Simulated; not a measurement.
**SiNi$_{2}$: density, localisation and related maps**

Input

```
crystal:
  lattice:
    - [4.9742452629, 0.0, 0.0]
    - [0.0, 3.68592052, 0.0]
    - [0.0, 0.0, 6.9835661833]
  atoms:
    - { symbol: Si, position: [0.2887219183, 0.75, 0.6133432631] }
    - { symbol: Si, position: [0.7112780817, 0.25, 0.3866567369] }
    - { symbol: Si, position: [0.2112780817, 0.25, 0.1133432631] }
    - { symbol: Si, position: [0.7887219183, 0.75, 0.8866567369] }
    - { symbol: Ni, position: [0.9590148925, 0.75, 0.2063158707] }
    - { symbol: Ni, position: [0.0409851075, 0.25, 0.7936841293] }
    - { symbol: Ni, position: [0.5409851075, 0.25, 0.7063158707] }
    - { symbol: Ni, position: [0.4590148925, 0.75, 0.2936841293] }
    - { symbol: Ni, position: [0.8299836891, 0.75, 0.5608443447] }
    - { symbol: Ni, position: [0.1700163109, 0.25, 0.4391556553] }
    - { symbol: Ni, position: [0.6700163109, 0.25, 0.0608443447] }
    - { symbol: Ni, position: [0.3299836891, 0.75, 0.9391556553] }
scf:
  occupations: { method: gaussian, width: 0.1 }
output:
  forces: true
  stress: true
  eigenvalues: true
  write_density: true
  write_potential: true
  elf: true
  volumetric_format: npy
kpoints:
  mp_grid: { grid: [10, 12, 6] }
hamiltonian:
  xc: pbesol
  pseudopotentials: { kind: paw, paw: { folder: soft_1 } }
relax:
  f_tol: 0.003
  max_steps: 60
  cell: { stress_tol: 0.05, sigma_target: [-3.0, 0.0, 0.0, 0.0, 0.0, 0.0] }
```

Run with:

```sh
dft run input.yaml --threads 8 --pin off --max-ram 16384MiB --backend cpu --events-out ev --progress --plain --runs-dir out
```

Below, planes, directions and counts refer to the conventional cell (a = 5.01 Å, b = 3.68 Å, c = 6.97 Å, α = 90.00°, β = 90.00°, γ = 90.00°).

The fields are those of the relaxed geometry.

Space group Pnma; computed without spin polarisation; PAW files of the earlier set (soft_1).

All numbers below come from DFT PBEsol, scalar-relativistic, plane waves, PAW.

Core electrons are frozen (PAW), and the valence fields are smoothed inside the atomic spheres.

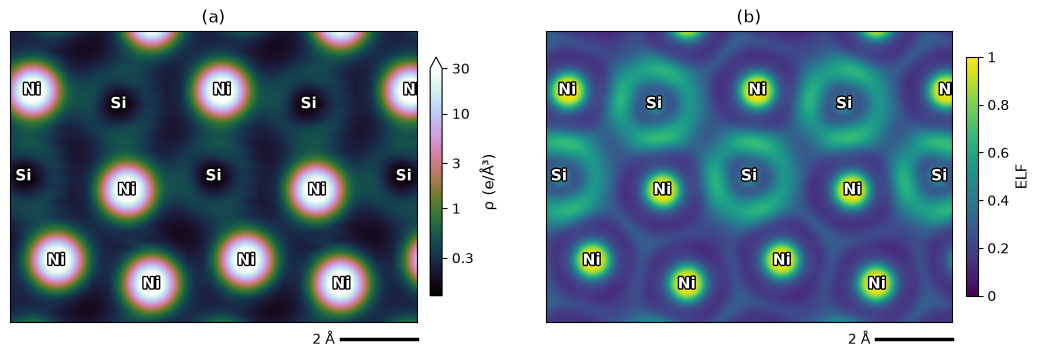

Figure 1. (a) valence pseudo-density; (b) electron localisation function on the (010) plane of the conventional cell.

Q: Read the bonding off the picture.

A: Atoms in the plane: Si and Ni. Si–Ni (2.28 Å): the density is about 0.49 e/Å³ at the midpoint; the ELF peaks at about 0.70 in the valence shell of Si, 0.9 Å from its nucleus, and is about 0.45 at the midpoint. Si–Ni (2.31 Å): ρ at the midpoint is about 0.46 e/Å³; the ELF peaks at about 0.65 in the valence shell of Si, 0.9 Å from its nucleus, and is about 0.45 at the midpoint. Si–Ni (2.39 Å): ρ at the midpoint is about 0.41 e/Å³; the ELF peaks at about 0.65 in the valence shell of Si, 0.9 Å from its nucleus, and is about 0.45 at the midpoint. Between the atoms the lowest density in this plane is 0.17 e/Å³. The features right at Ni lie inside the PAW spheres, where the map follows smoothed inner orbitals and isn't to be read closely.

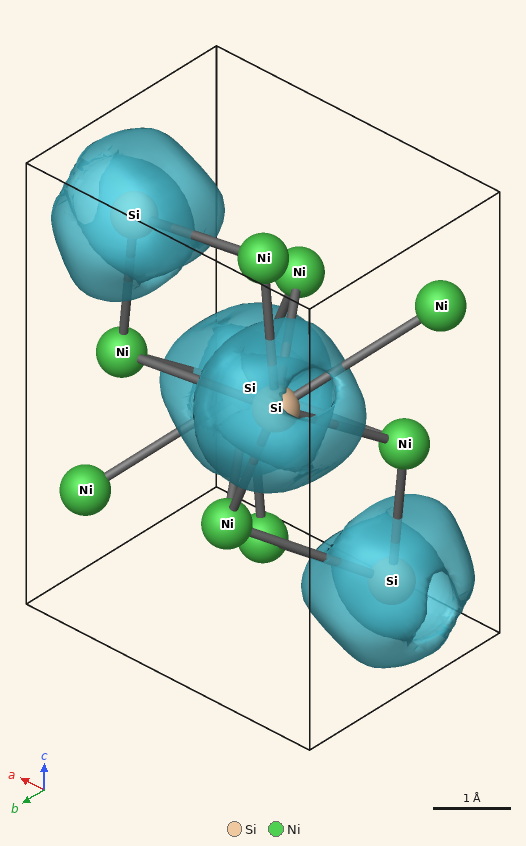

Figure 2. Isosurface of the electron localisation function at 0.55 (cyan), seen at an oblique angle. Only the valence region is drawn (cores and ρ < 0.01 e/Å³ removed). Sticks mark near contacts.

Q: Describe the localisation domains.

A: The ELF exceeds this value in four regions wrapped around Si (the valence shell of each), counted in one cell of 12 atoms. Regions shared between cells count once. Profiles from the grid: Si–Ni (2.33 Å): the ELF peaks at about 0.65 in the valence shell of Si, 0.9 Å from its nucleus, and is about 0.45 at the midpoint.

Q: Metal or insulator at this level of theory?

A: It is gapless in this calculation (a metal or semimetal).

The PBEsol cell relaxation behind this (12 atoms in its input) took 34 s (wall time) on 8 threads of AMD EPYC 9R45 (Zen 5), with a peak memory of 1.9 GiB. The host was shared, and the program was a development build.
